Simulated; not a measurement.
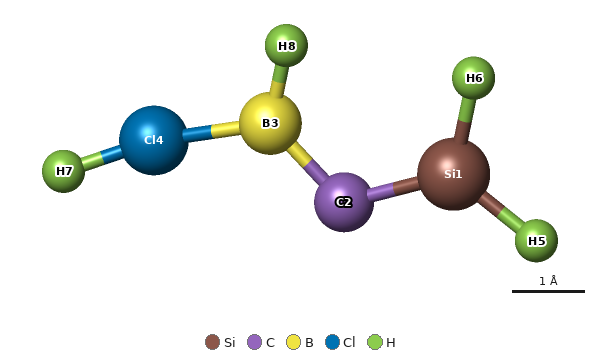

Figure 1. The input geometry (ball-and-stick view, seen at a tilt; atoms are numbered from 1 in the order of the input). Bond lengths as drawn: B–C 1.51 Å, B–Cl 1.76 Å, B–H 1.20 Å, Cl–H 1.33 Å, C–Si 1.71 Å and H–Si 1.48 Å.

# Geometry relaxation, with input and output: CH₄BClSi (part 1 of 2)

CH₄BClSi, computed with RKS PBE-D4/def2-SVP.

Figures and captions count atoms from 1; the log counts them from 0 in places.

### Input file
```yaml
crystal:
  periodic: [false, false, false]
  atoms:
    - {symbol: Si, position_ang: [0.100144, 1.414211, -0.226214]}
    - {symbol: C, position_ang: [0.323815, -0.257447, -0.526239]}
    - {symbol: B, position_ang: [-0.266113, -1.193647, 0.494136]}
    - {symbol: Cl, position_ang: [-0.126510, -2.945606, 0.332559]}
    - {symbol: H, position_ang: [0.594624, 2.505519, -1.097535]}
    - {symbol: H, position_ang: [-0.629242, 1.893645, 0.964775]}
    - {symbol: H, position_ang: [0.482485, -4.125643, 0.406980]}
    - {symbol: H, position_ang: [-0.855751, -0.805492, 1.460416]}
basis:
  gaussian: {orbitals: def2-SVP}
hamiltonian: {xc: pbe, dispersion: d4}
relax: {f_tol: 0.03, max_steps: 250}
```

Hardware: 2 threads of Intel Xeon @ 2.90GHz, 11 GiB of memory available, shared host.

Run as:
```bash
dft run in.yaml --threads 2 --pin off --events-out ev --progress --plain --max-ram 4352MiB
```

### Log
```
Functional definition: PBE
  name "PBE"
  cite "Perdew, Burke & Ernzerhof, Phys. Rev. Lett. 77, 3865 (1996) doi:10.1103/PhysRevLett.77.3865"
  parent pbe
  parameter kappa = 0.804
  parameter beta = 0.06672455060314922
  exchange = pbe_x(kappa = kappa, mu = beta*pi^2/3)
  correlation = pbe_c(beta = beta)
935 factors; their error is unknown
mean field evaluation 1: about -22136.0339 eV, gradient 7.6e1 eV
mean field evaluation 2: about -22044.2572 eV, gradient 1.5e2 eV
mean field evaluation 4: about -22151.4910 eV, gradient 2.4e1 eV
mean field evaluation 8: about -22153.2541 eV, gradient 1.1e0 eV
mean field evaluation 16: about -22153.2049 eV, gradient 2.3e-3 eV
mean field -22153.20485849 eV, -814.1152625678 hartree, gradient 2.8e-5 eV, S^2 0.000000; 1 other end points of the search recorded, 0 dependent functions left out
the calculation of the forces begins
reference -22153.20489423 eV, -814.1152638814 hartree; 23, 23 occupied and 61, 61 virtual orbitals, 935 factors
relax step   1: F+E_penalty+E_count = -22153.38392549 eV  Δ(F+E_penalty+E_count) = +0.000e0 eV  max|allowed force component| = 6.421e0 eV/Å  Δτ_max = 0.0000 Å  (46 SCF iters, accepted)
these checks for a lower state are left out or cut short: starts, cluster_reference, orbital_swaps, neighbouring_geometries, increment
935 factors; their error is unknown
mean field evaluation 32: about -22153.8872 eV, gradient 7.7e-6 eV
mean field -22153.88717382 eV, -814.1403371938 hartree, gradient 7.7e-6 eV, S^2 0.000000; 0 other end points of the search recorded, 0 dependent functions left out
[... from here on the field's lines of each further geometry are left out, up to the last ...]
relax step   2: F+E_penalty+E_count = -22154.06428543 eV  Δ(F+E_penalty+E_count) = -6.804e-1 eV  max|allowed force component| = 4.164e0 eV/Å  Δτ_max = 0.1939 Å  (37 SCF iters, accepted)
relax step   3: F+E_penalty+E_count = -22154.63827464 eV  Δ(F+E_penalty+E_count) = -5.740e-1 eV  max|allowed force component| = 2.376e0 eV/Å  Δτ_max = 0.1950 Å  (37 SCF iters, accepted)
relax step   4: F+E_penalty+E_count = -22155.08242374 eV  Δ(F+E_penalty+E_count) = -4.441e-1 eV  max|allowed force component| = 1.973e0 eV/Å  Δτ_max = 0.1976 Å  (36 SCF iters, accepted)
relax step   5: F+E_penalty+E_count = -22155.46490232 eV  Δ(F+E_penalty+E_count) = -3.825e-1 eV  max|allowed force component| = 1.422e0 eV/Å  Δτ_max = 0.1948 Å  (35 SCF iters, accepted)
relax step   6: F+E_penalty+E_count = -22155.68265112 eV  Δ(F+E_penalty+E_count) = -2.177e-1 eV  max|allowed force component| = 6.890e-1 eV/Å  Δτ_max = 0.1947 Å  (29 SCF iters, accepted)
relax step   7: F+E_penalty+E_count = -22155.74190649 eV  Δ(F+E_penalty+E_count) = -5.926e-2 eV  max|allowed force component| = 2.816e-1 eV/Å  Δτ_max = 0.1999 Å  (29 SCF iters, accepted)
relax step   8: F+E_penalty+E_count = -22155.77192161 eV  Δ(F+E_penalty+E_count) = -3.002e-2 eV  max|allowed force component| = 5.345e-1 eV/Å  Δτ_max = 0.1997 Å  (34 SCF iters, accepted)
relax step   9: F+E_penalty+E_count = -22155.81772924 eV  Δ(F+E_penalty+E_count) = -4.581e-2 eV  max|allowed force component| = 2.090e-1 eV/Å  Δτ_max = 0.2000 Å  (36 SCF iters, accepted)
relax step  10: F+E_penalty+E_count = -22155.84011312 eV  Δ(F+E_penalty+E_count) = -2.238e-2 eV  max|allowed force component| = 2.090e-1 eV/Å  Δτ_max = 0.1999 Å  (30 SCF iters, accepted)
relax step  11: F+E_penalty+E_count = -22155.84758140 eV  Δ(F+E_penalty+E_count) = -7.468e-3 eV  max|allowed force component| = 6.758e-1 eV/Å  Δτ_max = 0.1950 Å  (29 SCF iters, accepted)
relax step  12: F+E_penalty+E_count = -22155.87833645 eV  Δ(F+E_penalty+E_count) = -3.076e-2 eV  max|allowed force component| = 2.122e-1 eV/Å  Δτ_max = 0.1898 Å  (29 SCF iters, accepted)
relax step  13: F+E_penalty+E_count = -22155.89452347 eV  Δ(F+E_penalty+E_count) = -1.619e-2 eV  max|allowed force component| = 4.219e-1 eV/Å  Δτ_max = 0.1937 Å  (30 SCF iters, accepted)
relax step  14: F+E_penalty+E_count = -22155.91239679 eV  Δ(F+E_penalty+E_count) = -1.787e-2 eV  max|allowed force component| = 4.661e-1 eV/Å  Δτ_max = 0.1970 Å  (29 SCF iters, accepted)
relax step  15: F+E_penalty+E_count = -22155.93406646 eV  Δ(F+E_penalty+E_count) = -2.167e-2 eV  max|allowed force component| = 1.701e-1 eV/Å  Δτ_max = 0.0966 Å  (29 SCF iters, accepted)
relax step  16: F+E_penalty+E_count = -22155.95980898 eV  Δ(F+E_penalty+E_count) = -2.574e-2 eV  max|allowed force component| = 4.609e-1 eV/Å  Δτ_max = 0.1954 Å  (30 SCF iters, accepted)
relax step  17: F+E_penalty+E_count = -22155.99307024 eV  Δ(F+E_penalty+E_count) = -3.326e-2 eV  max|allowed force component| = 6.672e-1 eV/Å  Δτ_max = 0.1959 Å  (30 SCF iters, accepted)
relax step  18: F+E_penalty+E_count = -22156.04157617 eV  Δ(F+E_penalty+E_count) = -4.851e-2 eV  max|allowed force component| = 4.137e-1 eV/Å  Δτ_max = 0.1952 Å  (29 SCF iters, accepted)
relax step  19: F+E_penalty+E_count = -22156.07906027 eV  Δ(F+E_penalty+E_count) = -3.748e-2 eV  max|allowed force component| = 7.700e-1 eV/Å  Δτ_max = 0.1908 Å  (30 SCF iters, accepted)
relax step  20: F+E_penalty+E_count = -22156.10862870 eV  Δ(F+E_penalty+E_count) = -2.957e-2 eV  max|allowed force component| = 5.226e-1 eV/Å  Δτ_max = 0.1471 Å  (29 SCF iters, accepted)
relax step  21: F+E_penalty+E_count = -22156.13281427 eV  Δ(F+E_penalty+E_count) = -2.419e-2 eV  max|allowed force component| = 4.288e-1 eV/Å  Δτ_max = 0.1950 Å  (28 SCF iters, accepted)
relax step  22: F+E_penalty+E_count = -22156.15239632 eV  Δ(F+E_penalty+E_count) = -1.958e-2 eV  max|allowed force component| = 1.988e-1 eV/Å  Δτ_max = 0.1552 Å  (29 SCF iters, accepted)
relax step  23: F+E_penalty+E_count = -22156.18126955 eV  Δ(F+E_penalty+E_count) = -2.887e-2 eV  max|allowed force component| = 2.347e-1 eV/Å  Δτ_max = 0.1996 Å  (29 SCF iters, accepted)
relax step  24: F+E_penalty+E_count = -22156.18768009 eV  Δ(F+E_penalty+E_count) = -6.411e-3 eV  max|allowed force component| = 1.677e-1 eV/Å  Δτ_max = 0.0731 Å  (28 SCF iters, accepted)
relax step  25: F+E_penalty+E_count = -22156.19811572 eV  Δ(F+E_penalty+E_count) = -1.044e-2 eV  max|allowed force component| = 2.213e-1 eV/Å  Δτ_max = 0.1910 Å  (31 SCF iters, accepted)
relax step  26: F+E_penalty+E_count = -22156.19205188 eV  Δ(F+E_penalty+E_count) = +6.064e-3 eV  max|allowed force component| = 4.290e-1 eV/Å  Δτ_max = 0.1901 Å  (30 SCF iters, rejected (line search))
relax step  27: F+E_penalty+E_count = -22156.20600871 eV  Δ(F+E_penalty+E_count) = -7.893e-3 eV  max|allowed force component| = 1.520e-1 eV/Å  Δτ_max = 0.0950 Å  (30 SCF iters, accepted)
relax step  28: F+E_penalty+E_count = -22156.21375930 eV  Δ(F+E_penalty+E_count) = -7.751e-3 eV  max|allowed force component| = 1.054e-1 eV/Å  Δτ_max = 0.0974 Å  (28 SCF iters, accepted)
relax step  29: F+E_penalty+E_count = -22156.22210258 eV  Δ(F+E_penalty+E_count) = -8.343e-3 eV  max|allowed force component| = 1.584e-1 eV/Å  Δτ_max = 0.1482 Å  (30 SCF iters, accepted)
relax step  30: F+E_penalty+E_count = -22156.23108394 eV  Δ(F+E_penalty+E_count) = -8.981e-3 eV  max|allowed force component| = 2.743e-1 eV/Å  Δτ_max = 0.1958 Å  (29 SCF iters, accepted)
relax step  31: F+E_penalty+E_count = -22156.23383914 eV  Δ(F+E_penalty+E_count) = -2.755e-3 eV  max|allowed force component| = 3.605e-1 eV/Å  Δτ_max = 0.1674 Å  (29 SCF iters, accepted)
relax step  32: F+E_penalty+E_count = -22156.25140304 eV  Δ(F+E_penalty+E_count) = -1.756e-2 eV  max|allowed force component| = 1.073e-1 eV/Å  Δτ_max = 0.0974 Å  (28 SCF iters, accepted)
relax step  33: F+E_penalty+E_count = -22156.24900914 eV  Δ(F+E_penalty+E_count) = +2.394e-3 eV  max|allowed force component| = 3.964e-1 eV/Å  Δτ_max = 0.0137 Å  (28 SCF iters, rejected (line search))
relax step  34: F+E_penalty+E_count = -22156.25274947 eV  Δ(F+E_penalty+E_count) = -1.346e-3 eV  max|allowed force component| = 3.928e-2 eV/Å  Δτ_max = 0.0067 Å  (30 SCF iters, accepted)
relax step  35: F+E_penalty+E_count = -22156.25705749 eV  Δ(F+E_penalty+E_count) = -4.308e-3 eV  max|allowed force component| = 6.500e-2 eV/Å  Δτ_max = 0.0992 Å  (29 SCF iters, accepted)
relax step  36: F+E_penalty+E_count = -22156.25923587 eV  Δ(F+E_penalty+E_count) = -2.178e-3 eV  max|allowed force component| = 8.032e-2 eV/Å  Δτ_max = 0.1092 Å  (30 SCF iters, accepted)
relax step  37: F+E_penalty+E_count = -22156.26052315 eV  Δ(F+E_penalty+E_count) = -1.287e-3 eV  max|allowed force component| = 5.281e-2 eV/Å  Δτ_max = 0.0384 Å  (28 SCF iters, accepted)
relax step  38: F+E_penalty+E_count = -22156.26106704 eV  Δ(F+E_penalty+E_count) = -5.439e-4 eV  max|allowed force component| = 7.636e-2 eV/Å  Δτ_max = 0.0826 Å  (28 SCF iters, accepted)
relax step  39: F+E_penalty+E_count = -22156.26172995 eV  Δ(F+E_penalty+E_count) = -6.629e-4 eV  max|allowed force component| = 4.273e-2 eV/Å  Δτ_max = 0.0307 Å  (28 SCF iters, accepted)
relax step  40: F+E_penalty+E_count = -22156.26184404 eV  Δ(F+E_penalty+E_count) = -1.141e-4 eV  max|allowed force component| = 1.140e-1 eV/Å  Δτ_max = 0.0099 Å  (28 SCF iters, accepted)
relax step  41: F+E_penalty+E_count = -22156.26199934 eV  Δ(F+E_penalty+E_count) = -1.553e-4 eV  max|allowed force component| = 4.050e-2 eV/Å  Δτ_max = 0.0070 Å  (29 SCF iters, accepted)
the calculation of the forces begins
reference -22156.07421220 eV, -814.2207093719 hartree; 23, 23 occupied and 61, 61 virtual orbitals, 935 factors
relax step  42: F+E_penalty+E_count = -22156.26214627 eV  Δ(F+E_penalty+E_count) = -1.469e-4 eV  max|allowed force component| = 9.042e-3 eV/Å  Δτ_max = 0.0158 Å  (27 SCF iters, accepted)
935 factors; their error is unknown
mean field evaluation 320: about -22156.0742 eV, gradient 2.3e-5 eV
```

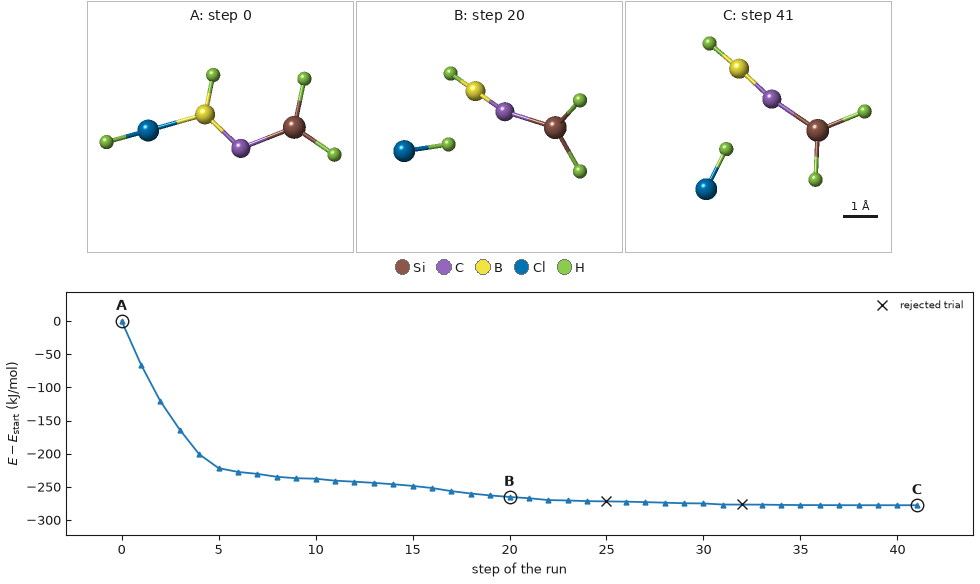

Figure 2. Frames of the relaxation (ball-and-stick view, seen at a tilt) above the curves, on which the letters mark them (the first geometry is step 0 here and step 1 in the log).

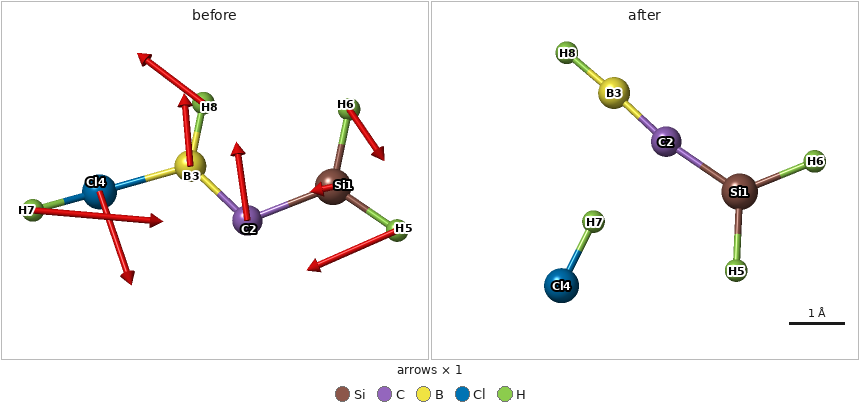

Figure 3. Before (left) and after (right) the relaxation, at one scale (ball-and-stick view, seen at a tilt). The red arrows give the displacements, at true length. The largest move after the best rigid fit is that of H7, 2.43 Å. By element the largest moves are H 2.43 Å, Cl 1.95 Å, C 1.50 Å, B 1.38 Å, Si 0.44 Å. Among the contacts that change: B3–Cl4 1.765 → 3.755 Å, C2–B3 1.505 → 1.372 Å, Si1–H5 1.481 → 1.496 Å, Si1–C2 1.713 → 1.706 Å. Bonds break: B3–Cl4 (1.76 → 3.75 Å). Among the angles that change: Si1–C2–B3 115.9° → 171.6°, C2–B3–H8 122.6° → 177.5°. After 41 geometry steps the energy has fallen by 277.7 kJ/mol. The largest force component goes from 6.4 to 0.009 eV/Å. The line search rejected the trial steps at points 25, 32 (counted from 0) and went back. (Atoms are counted from 1 in the order of the input.)

```
mean field -22156.07417665 eV, -814.2207080653 hartree, gradient 2.3e-5 eV, S^2 0.000000; 1 other end points of the search recorded, 0 dependent functions left out
the calculation of the forces begins
reference -22156.07421220 eV, -814.2207093719 hartree; 23, 23 occupied and 61, 61 virtual orbitals, 935 factors
Total energy: -22156.26218182 eV, -814.2276171282 hartree
Atom 0 at     0.555959     0.922338     0.032016 Å, force     0.000694    -0.004029    -0.000884 eV/Å
Atom 1 at    -0.577871    -0.223128     0.592727 Å, force     0.007657     0.002490    -0.003094 eV/Å
Atom 2 at    -1.582301    -0.988292     1.128682 Å, force    -0.008500    -0.004773     0.004763 eV/Å
Atom 3 at     1.144922    -2.652141    -0.843943 Å, force     0.007022    -0.001313    -0.004997 eV/Å
Atom 4 at     1.757355     0.566819    -0.785807 Å, force    -0.002660     0.001425     0.001511 eV/Å
Atom 5 at     0.452119     2.392545     0.307933 Å, force     0.002024     0.006663    -0.000804 eV/Å
Atom 6 at     0.306615    -1.836847    -0.197711 Å, force    -0.009042    -0.001866     0.005896 eV/Å
Atom 7 at    -2.433346    -1.695754     1.574981 Å, force     0.002804     0.001403    -0.002391 eV/Å
Dipole moment:    -0.085210     0.629619     0.142890 e Å
```

### Trajectory as extended XYZ (Å, eV, eV/Å), 26 of the 42 frames kept, from step=1 to step=42
```
8
Properties=species:S:1:pos:R:3:forces:R:3 step=1 energy=-22153.38392
Si    0.1001    1.4142   -0.2262    0.0102  -0.6464  -0.2764
C     0.3238   -0.2574   -0.5262   -0.6446  -1.8064   1.4336
B    -0.2661   -1.1936    0.4941    1.2036   6.4207  -1.8401
Cl   -0.1265   -2.9456    0.3326   -1.1546  -2.8233  -0.3940
H     0.5946    2.5055   -1.0975    0.0230   0.3661  -0.1965
H    -0.6292    1.8936    0.9648   -0.0626   0.5343   0.5601
H     0.4825   -4.1256    0.4070    1.1224  -1.3275   0.2213
H    -0.8558   -0.8055    1.4604   -0.4973  -0.7174   0.4919
8
Properties=species:S:1:pos:R:3:forces:R:3 step=3 energy=-22154.63828
Si    0.1391    1.4503   -0.2158   -0.0408  -0.0468   0.1483
C     0.3395   -0.2383   -0.4826    0.4706   0.3622  -0.2174
B    -0.2784   -1.0740    0.4631   -1.2765   1.5528   0.9107
Cl   -0.2485   -3.1093    0.3014    0.8466  -2.3757   0.2190
H     0.4825    2.5408   -1.2087   -0.1109  -0.1077   0.0628
H    -0.3582    2.0862    1.0876    0.2889  -0.0240  -0.2503
H     0.6843   -4.1604    0.4889   -0.7612   1.0773  -0.2348
H    -1.1368   -1.0098    1.3751    0.5833  -0.4382  -0.6384
8
Properties=species:S:1:pos:R:3:forces:R:3 step=4 energy=-22155.08242
Si    0.1715    1.4952   -0.2036    0.0140  -0.0353   0.0717
C     0.4105   -0.1940   -0.4071   -0.4039  -0.4873   0.3847
B    -0.3924   -0.9904    0.4498   -0.3457   1.5533   0.4166
Cl   -0.2988   -3.2974    0.3347    1.5756  -1.9726   0.2446
H     0.4126    2.5515   -1.2634   -0.0517  -0.1315   0.0715
H    -0.2117    2.1828    1.0956    0.1525   0.0384  -0.1168
H     0.7969   -4.1757    0.4629   -1.5020   1.3131  -0.2531
H    -1.2651   -1.0865    1.3400    0.5612  -0.2781  -0.8191
8
Properties=species:S:1:pos:R:3:forces:R:3 step=6 energy=-22155.68265
Si    0.2083    1.5653   -0.1838   -0.0201   0.1999  -0.0411
C     0.3912   -0.1275   -0.3410    0.0386  -0.1279   0.0246
B    -0.5197   -0.7114    0.5265   -0.6890  -0.3771   0.4795
Cl   -0.2756   -3.6816    0.3580    0.0238  -0.2328   0.0087
H     0.3565    2.5483   -1.3161    0.0061   0.0076  -0.0221
H    -0.0312    2.3312    1.0873    0.0535   0.1279   0.0628
H     0.8920   -4.2445    0.4332    0.0000   0.0513  -0.0170
H    -1.3982   -1.1944    1.2448    0.5871   0.3512  -0.4954
```
